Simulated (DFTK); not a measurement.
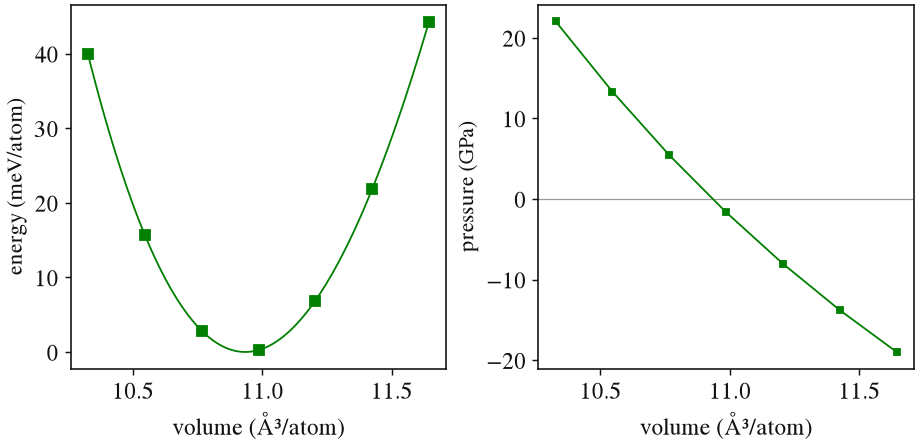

Plotted: energy and pressure against volume for TaC, space group Fm-3m (No. 225).

Cell as given: a = 3.144 Å, b = 3.144 Å, c = 3.144 Å, α = 60.00°, β = 60.00°, γ = 60.00°; 2 atoms.

How it was computed, with DFTK 0.8.2: plane-wave DFT, no spin polarisation; energies at scaled volumes of the given cell, shape and fractions fixed, counted from the fit's minimum, third-order Birch-Murnaghan fit. Level: PBEsol.

k mesh 10×10×10; occupations Fermi–Dirac; smearing width 0.05 eV; potentials dojo.nc.sr.pbesol.v0_4_1.standard; wave cutoff 1116 eV.

Question: What equilibrium volume and bulk modulus follow from the curve?

Answer: A third-order Birch–Murnaghan fit gives V0 = 10.93 Å³/atom, B0 = 343 GPa and B′ = 4.2.

Question: How does the pressure vary with volume?

Answer: It falls from 22.05 GPa at volume 10.33 Å³/atom to −18.99 GPa at 11.64 Å³/atom, and changes sign near 10.93 Å³/atom.

The computed values:

```json
{"volume (Å³/atom)": "10.33", "energy (meV/atom)": "39.97", "pressure (GPa)": "22.05"}
{"volume (Å³/atom)": "10.55", "energy (meV/atom)": "15.73", "pressure (GPa)": "13.32"}
{"volume (Å³/atom)": "10.77", "energy (meV/atom)": "2.87", "pressure (GPa)": "5.44"}
{"volume (Å³/atom)": "10.99", "energy (meV/atom)": "0.25", "pressure (GPa)": "-1.65"}
{"volume (Å³/atom)": "11.21", "energy (meV/atom)": "6.88", "pressure (GPa)": "-8.04"}
{"volume (Å³/atom)": "11.42", "energy (meV/atom)": "21.83", "pressure (GPa)": "-13.80"}
{"volume (Å³/atom)": "11.64", "energy (meV/atom)": "44.28", "pressure (GPa)": "-18.99"}
```

The PBEsol equation of state behind this (2 atoms in its input) took 11 min of wall time on one thread of AMD EPYC 7R43 (Zen 3). Command: `julia --threads=1 run.jl`. The host was shared with other jobs.
